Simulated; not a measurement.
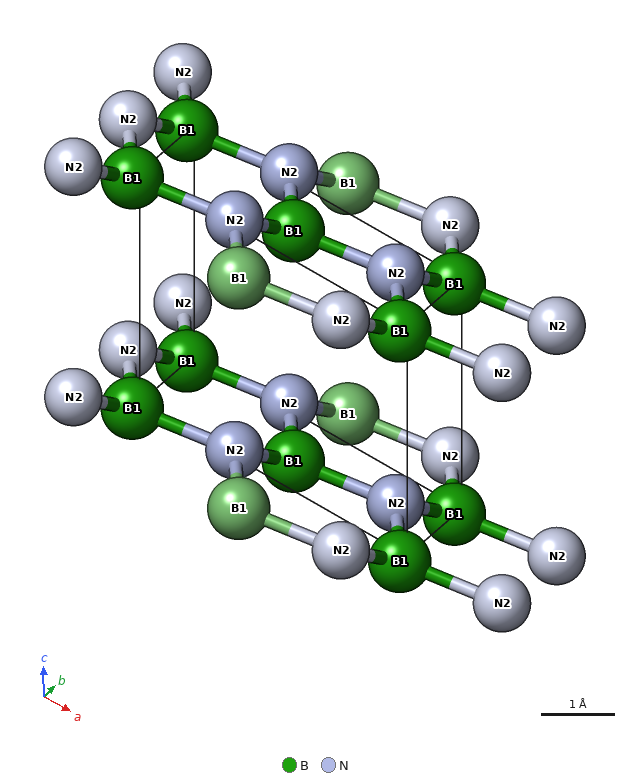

**Figure 1.** The structure as given in the input (ball-and-stick view of the cell 2 times as large as that of the calculation, set on its symmetry axes, seen slightly off an axis; neighbours outside the cell are drawn fainter; atoms are numbered from 1 in the order of the input). Near neighbours in the crystal (not all of them lie inside the picture): B has 3 N at 1.40 to 1.55 Å; N has 3 B at 1.40 to 1.55 Å.

# What a change does: single-point calculation on BN

System: BN (Cm, 2 atoms in the cell).
Method of run A: DFT LDA+D3(BJ), scalar-relativistic, plane waves, PAW, PAW set soft_1, no spin polarisation.

The structure derives from a Materials Project entry. Text and figures count atoms from 1; the logs count them from 0 in places.

**Input file, run A**
```yaml
crystal:
  lattice:
    - [1.2409123765, 0.7164410946, 2.9814331897]
    - [-1.2409123765, 0.7164410946, 2.9814331897]
    - [0.0, -1.4328821893, 2.9814331897]
  atoms:
    - { symbol: B, position: [0.0138654898, -0.0280081551, -0.0280081551] }
    - { symbol: "N", position: [0.3217237868, 0.3540400645, 0.3540400645] }
basis:
  ecutwfc: 520.0
kpoints:
  mp_grid: { grid: [12, 12, 12] }
hamiltonian:
  xc: lda
  pseudopotentials: { kind: paw, paw: { folder: soft_1 } }
  dispersion: d3bj
scf:
  occupations: { method: gaussian, width: 0.05 }
output:
  forces: true
  stress: true
  eigenvalues: true
```

Command:
```bash
dft run input.yaml --threads 1 --pin off --max-ram 2048MiB --backend cpu --events-out ev --progress --plain --runs-dir out
```

Hardware: 1 thread of Intel Xeon (Granite Rapids), 96 GiB of memory available, shared host.

**Output, shortened to warnings, some set-up lines, iterations and results (run A)**
```
Warning: [file] the record states the generating functional pbe (its physics header spells it `PBE`), which answers neither for hamiltonian.xc's functional nor for the lda family's — results may be inconsistent (PPs are generated against a specific XC)
Warning: [file] the record states the generating functional pbe (its physics header spells it `PBE`), which answers neither for hamiltonian.xc's functional nor for the lda family's — results may be inconsistent (PPs are generated against a specific XC)
Warning: the engine holds no damping parameters fitted to this dispersion correction and functional, so the run takes those fitted to pbe (hamiltonian.dispersion, under Limitations)
Basis set: ecut = 520 eV, 419 PW (Γ)
Symmetry: 2 space group operations
k-points: 476 of 1728 (time reversal used)
Initial density: superposition of atomic densities (chi_scale 0.1, normalization cell, long waves kept (reshape's long-wave potential 0.00 eV rms))
[...]
SCF iter   1: F=—  HF=-527.583164 eV  |F-HF|=—  |Δ(HF+E_count)|=         —  Δρ=1.57e-1  dr2=3.76e0  ethr=3.10e-3  ⟨swp⟩=4.3  Hψ=25465  notcnv=0
SCF iter   2: F=—  HF=-526.335049 eV  |F-HF|=—  |Δ(HF+E_count)|=    1.25e0  Δρ=7.71e-2  dr2=5.40e-1  ethr=3.10e-3  ⟨swp⟩=3.0  Hψ=12530  notcnv=0
SCF iter   3: F=—  HF=-526.181427 eV  |F-HF|=—  |Δ(HF+E_count)|=   1.54e-1  Δρ=2.50e-2  dr2=5.71e-2  ethr=3.10e-3  ⟨swp⟩=2.3  Hψ=8711  notcnv=0
SCF iter   4: F=—  HF=-526.165643 eV  |F-HF|=—  |Δ(HF+E_count)|=   1.58e-2  Δρ=8.36e-3  dr2=5.72e-3  ethr=7.14e-4  ⟨swp⟩=1.9  Hψ=6750  notcnv=0
SCF iter   5: F=—  HF=-526.164357 eV  |F-HF|=—  |Δ(HF+E_count)|=   1.29e-3  Δρ=1.18e-3  dr2=9.93e-5  ethr=7.14e-5  ⟨swp⟩=2.4  Hψ=6350  notcnv=0
SCF iter   6: F=—  HF=-526.164351 eV  |F-HF|=—  |Δ(HF+E_count)|=   6.33e-6  Δρ=1.11e-4  dr2=8.30e-7  ethr=1.24e-6  ⟨swp⟩=1.5  Hψ=4563  notcnv=0
SCF iter   7: F=-526.164351 eV  HF=-526.164351 eV  |F-HF|=4.71e-9  |Δ(HF+E_count)|=   1.66e-7  Δρ=1.07e-5  dr2=8.06e-9  ethr=1.25e-9  ⟨swp⟩=5.9  Hψ=20596  notcnv=0
SCF 1 converged in 7 iterations: F = -526.164351 eV  dr2 = 8.06e-9
SCF converged after 7 iterations
Free energy (F): -526.164351 eV
Harris-Foulkes:  -526.164351 eV  (|F-HF|=4.71e-9)
Internal energy: -526.164351 eV  (E = F + TS)
E sigma→0 (E₀):  -526.164351 eV
Fermi energy:    7.443489 eV
--- Per-component energies (eV) ---
  E_band       = -9.002052
  E_kinetic    = 181.676039
  E_local      = -276.174389  (includes V_loc(G=0)·N_el)
  E_nonlocal   = 45.494946
  E_hartree    = 89.193478
  E_xc         = -91.160514
  E_vxc        = -113.035806  (∫ρ·V_xc dr)
  E_paw        = -192.003038  (= ΣΔE_a)
  E_vpaw       = -25.348742  (= ΣTr[D̂ρ^β])
  E_aug_tail   = -0.000039  (compensation charges beyond the density's cutoff)
  E_ewald      = -282.989976
  E_disp       = -0.326736  (pairwise vdW)
  E_core_change = 0.125878  (= ΣΔE_core)
  E_smearing   = -0.000000  (= −TS)
  E_closure    = -0.000000  (closes the sum)
  Σ components = -526.164351   (vs F -526.164351, Δ=0.00e0)
--- Forces (eV/Å), atoms counted from 1 ---
  atom   1  B     -3.04231295    -1.75648020     2.57658057
  atom   2  N      3.04233806     1.75649470    -2.57654234
  max |Σ_I F_I| component: 3.82e-5 eV/Å
--- Stress (GPa, compression-positive) ---
       -2.139486      -9.536679       6.980085
       -9.536679       8.872522       4.029954
        6.980084       4.029954      -5.764276
  P = ⅓ Tr σ = 0.3229 GPa (3.229 kbar)
```

The input of run B differs as follows (lines with − go, lines with + come):
```diff
-    - { symbol: B, position: [0.0138654898, -0.0280081551, -0.0280081551] }
-    - { symbol: "N", position: [0.3217237868, 0.3540400645, 0.3540400645] }
+    - { symbol: B, position: [-0.0372703085, 0.0046033364, 0.0046033364] }
+    - { symbol: "N", position: [0.361188196, 0.3288719183, 0.3288719183] }
```

Predict how the results change.

With the same functional and potentials, run B lies 52.3 meV per atom lower. The gap on the mesh goes from 2.64 to 2.78 eV. The pressure goes from 0.32 to 3.95 GPa. The largest force goes from 4.357 to 5.539 eV/Å. The SCF takes 8 iterations against 7.

**Output, shortened to warnings, some set-up lines, iterations and results (run B)**
```
Warning: [file] the record states the generating functional pbe (its physics header spells it `PBE`), which answers neither for hamiltonian.xc's functional nor for the lda family's — results may be inconsistent (PPs are generated against a specific XC)
Warning: [file] the record states the generating functional pbe (its physics header spells it `PBE`), which answers neither for hamiltonian.xc's functional nor for the lda family's — results may be inconsistent (PPs are generated against a specific XC)
Warning: the engine holds no damping parameters fitted to this dispersion correction and functional, so the run takes those fitted to pbe (hamiltonian.dispersion, under Limitations)
Basis set: ecut = 520 eV, 419 PW (Γ)
Symmetry: 2 space group operations
k-points: 476 of 1728 (time reversal used)
Initial density: superposition of atomic densities (chi_scale 0.1, normalization cell, long waves kept (reshape's long-wave potential 0.00 eV rms))
[...]
SCF iter   1: F=—  HF=-527.748742 eV  |F-HF|=—  |Δ(HF+E_count)|=         —  Δρ=1.61e-1  dr2=3.86e0  ethr=3.10e-3  ⟨swp⟩=4.2  Hψ=25587  notcnv=0
SCF iter   2: F=—  HF=-526.433937 eV  |F-HF|=—  |Δ(HF+E_count)|=    1.31e0  Δρ=7.62e-2  dr2=5.11e-1  ethr=3.10e-3  ⟨swp⟩=3.0  Hψ=12698  notcnv=0
SCF iter   3: F=—  HF=-526.285186 eV  |F-HF|=—  |Δ(HF+E_count)|=   1.49e-1  Δρ=2.45e-2  dr2=5.42e-2  ethr=3.10e-3  ⟨swp⟩=2.3  Hψ=8620  notcnv=0
SCF iter   4: F=—  HF=-526.270601 eV  |F-HF|=—  |Δ(HF+E_count)|=   1.46e-2  Δρ=8.83e-3  dr2=6.63e-3  ethr=6.78e-4  ⟨swp⟩=1.6  Hψ=6698  notcnv=0
SCF iter   5: F=—  HF=-526.268976 eV  |F-HF|=—  |Δ(HF+E_count)|=   1.62e-3  Δρ=1.32e-3  dr2=1.36e-4  ethr=8.29e-5  ⟨swp⟩=2.5  Hψ=6704  notcnv=0
SCF iter   6: F=—  HF=-526.268958 eV  |F-HF|=—  |Δ(HF+E_count)|=   1.75e-5  Δρ=1.25e-4  dr2=1.13e-6  ethr=1.70e-6  ⟨swp⟩=1.9  Hψ=5452  notcnv=0
SCF iter   7: F=—  HF=-526.268958 eV  |F-HF|=—  |Δ(HF+E_count)|=   1.29e-7  Δρ=8.06e-6  dr2=6.85e-9  ethr=1.25e-9  ⟨swp⟩=5.9  Hψ=20496  notcnv=0
SCF iter   8: F=-526.268958 eV  HF=-526.268958 eV  |F-HF|=4.46e-11  |Δ(HF+E_count)|=  6.51e-10  Δρ=9.96e-7  dr2=7.82e-11  ethr=8.56e-11  ⟨swp⟩=1.4  Hψ=11800  notcnv=0
SCF 1 converged in 8 iterations: F = -526.268958 eV  dr2 = 7.82e-11
SCF converged after 8 iterations
Free energy (F): -526.268958 eV
Harris-Foulkes:  -526.268958 eV  (|F-HF|=4.46e-11)
Internal energy: -526.268958 eV  (E = F + TS)
E sigma→0 (E₀):  -526.268958 eV
Fermi energy:    7.304460 eV
--- Per-component energies (eV) ---
  E_band       = -9.927575
  E_kinetic    = 182.480075
  E_local      = -280.609005  (includes V_loc(G=0)·N_el)
  E_nonlocal   = 45.571469
  E_hartree    = 90.681226
  E_xc         = -91.296542
  E_vxc        = -113.207313  (∫ρ·V_xc dr)
  E_paw        = -192.167864  (= ΣΔE_a)
  E_vpaw       = -25.525273  (= ΣTr[D̂ρ^β])
  E_aug_tail   = -0.000036  (compensation charges beyond the density's cutoff)
  E_ewald      = -280.727431
  E_disp       = -0.326729  (pairwise vdW)
  E_core_change = 0.125878  (= ΣΔE_core)
  E_smearing   = -0.000000  (= −TS)
  E_closure    = -0.000000  (closes the sum)
  Σ components = -526.268958   (vs F -526.268958, Δ=0.00e0)
--- Forces (eV/Å), atoms counted from 1 ---
  atom   1  B      4.57699919     2.64253172     1.65878751
  atom   2  N     -4.57700331    -2.64253409    -1.65879308
  max |Σ_I F_I| component: 5.57e-6 eV/Å
--- Stress (GPa, compression-positive) ---
       15.343305      14.645928      -6.722614
       14.645928      -1.568356      -3.881303
       -6.722614      -3.881303      -1.924089
  P = ⅓ Tr σ = 3.9503 GPa (39.503 kbar)
```

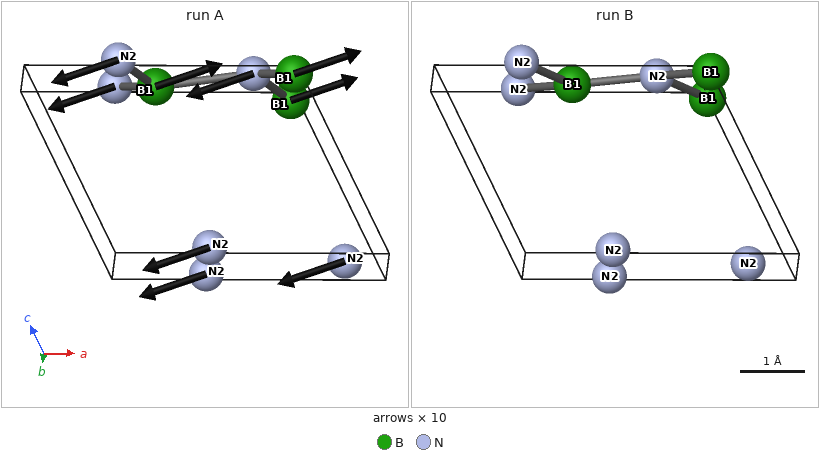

**Figure 2.** The two input geometries at one scale (ball-and-stick view of the cell 2 times as large as that of the calculation, set on its symmetry axes, seen at an oblique angle). The black arrows on the first give the shifts of the atoms relative to the cell, with their mean removed, magnified 10 times. The largest moves, 0.11 Å, are those of B1 and N2. Largest moves by element: B 0.11 Å, N 0.11 Å. (The mean shift of all atoms is removed.) The lattice vectors keep their values. Among the contacts that change: B1–N2 1.554 → 1.334 Å.

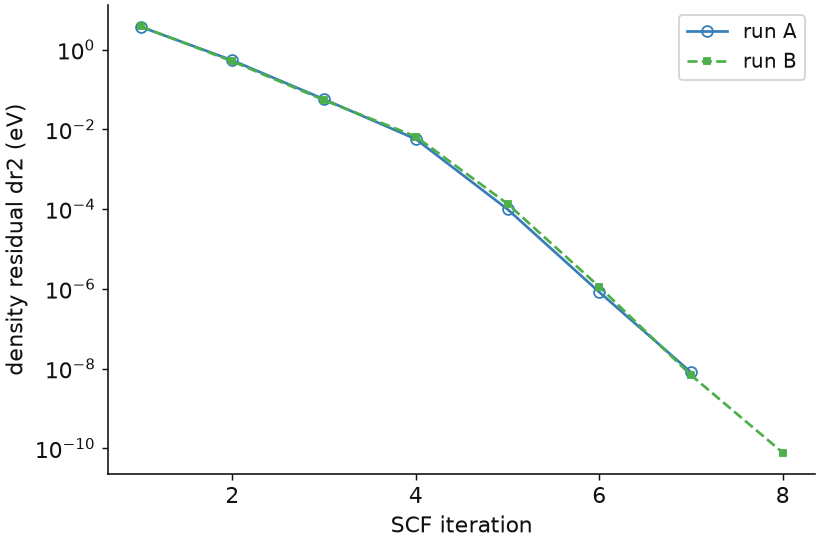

**Figure 3.** Convergence of the two runs: density residual dr2 against the SCF iteration. Run A takes 7 iterations in all, and run B takes 8.

**The two runs side by side**

```tsv
quantity	run A	run B
outcome	converged	converged
free energy per atom (eV)	−263.0822	−263.1345
gap on the mesh (eV)	2.64	2.78
pressure (GPa)	0.32	3.95
largest force (eV/Å)	4.357	5.539
SCF iterations	7	8
irreducible k-points	476	476
plane waves at Γ	419	419
wall time (shared host)	6.2 s	5.7 s
```

For both runs: Warnings: the PAW datasets were made with another functional; the dispersion correction has no parameters fitted for this combination and takes those fitted for PBE.
